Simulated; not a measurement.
# Charge states of Br_i in SrBr₂

A Br interstitial, placed in a void with 9 neighbours (Br_i) in SrBr₂ (Pnma), in a supercell of 72 atoms. The energies are PBEsol results of an electronic-structure code. Formation energies are given under Sr-rich conditions. The solid line is the lowest formation energy, dotted lines continue each charge state, and the slope is the charge.

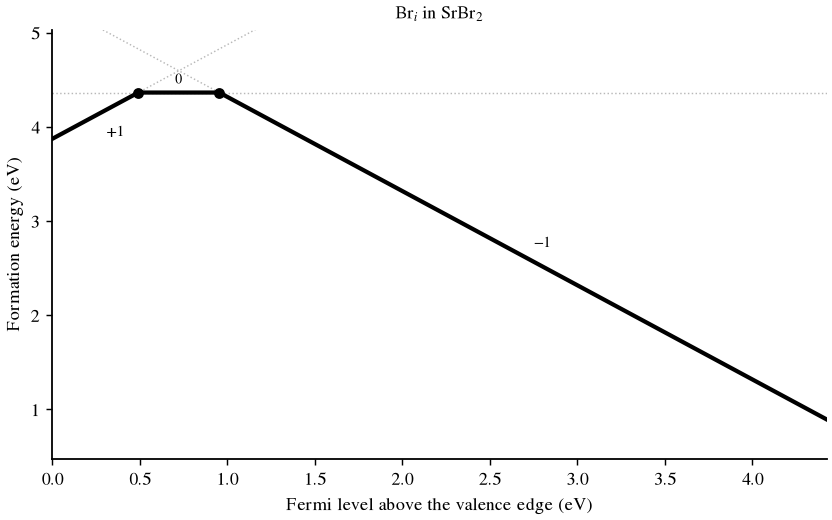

**Which charge state is the lowest with the Fermi level 3.5 eV above the valence edge, and what does the defect cost there?** −1, at 1.82 eV.

**Where is the level ε(0/−1)?** 0.95 eV above the valence edge, which is 3.47 eV below the conduction edge.

**Does it act as a donor or an acceptor when the Fermi level is in the middle of the gap?** As an acceptor: it is negatively charged.

Charge states from +1 to −1 were run. Only this site was run; in some charge states another one may be lower. The corrections for finite cell size reach 0.33 eV. The gap of 4.42 eV is that of PBEsol, which is as a rule too small; with a hybrid functional levels can move by an eV or more too. The host's structure is taken as given; whether SrBr₂ has it at room conditions isn't tested. Compounds other than the host aren't considered in these limits.

Unless a measurement is named, the values are calculated.

Wall times in the study that this comes from, which may hold more runs than are used here, all on 4 threads of Intel Xeon Platinum 8259CL at 2.50GHz (Skylake/Cascade Lake), shared host:

| run | level | formula | atoms | charge | k-mesh | cutoff | runs | wall time |
| --- | --- | --- | --- | --- | --- | --- | --- | --- |
| relaxation of atoms | PBEsol | Sr24Br49 | 73 | -1 | 1×1×1 | 420 eV | 1 | 3.1 min |
| relaxation of atoms | PBEsol, spin-polarised | Sr24Br49 | 73 | 0 | 1×1×1 | 420 eV | 1 | 7.9 min |
| relaxation of atoms | PBEsol | Sr24Br49 | 73 | +1 | 1×1×1 | 420 eV | 1 | 9.2 min |
| relaxation of atoms | PBEsol, spin-polarised | Sr24Br49 | 73 | +1 | 1×1×1 | 420 eV | 1 | 12 min |
| relaxation of atoms and bands | PBEsol | SrBr2 | 12 | 0 | 1×3×2 | 420 eV | 1 | 78 s |
| SCF, from a saved state | PBEsol | Sr24Br49 | 73 | -1 | 2×2×2 | 420 eV | 1 | 4.5 min |
| SCF, from a saved state | PBEsol, spin-polarised | Sr24Br49 | 73 | 0 | 2×2×2 | 420 eV | 3 | 7.9 to 9.8 min each |
| SCF and fields at the nuclei, from a saved state | PBEsol, spin-polarised | Sr24Br49 | 73 | 0 | 2×2×2 | 420 eV | 1 | 7.1 min |
| SCF, from a saved state | PBEsol | Sr24Br49 | 73 | +1 | 2×2×2 | 420 eV | 1 | 4.1 min |
| SCF and fields at the nuclei, from a saved state | PBEsol, spin-polarised | Sr24Br49 | 73 | +1 | 2×2×2 | 420 eV | 1 | 7.5 min |
| SCF and bands | PBEsol | SrBr2 | 12 | 0 | 2×6×4 | 420 eV | 1 | 37 s |
| place-levels (post-processing) | PBEsol | Sr24Br49 | 73 | 0 | – | – | 1 | 0.72 s |

Each time is that of one step. Some steps read the files of earlier runs, which need not all be listed here.
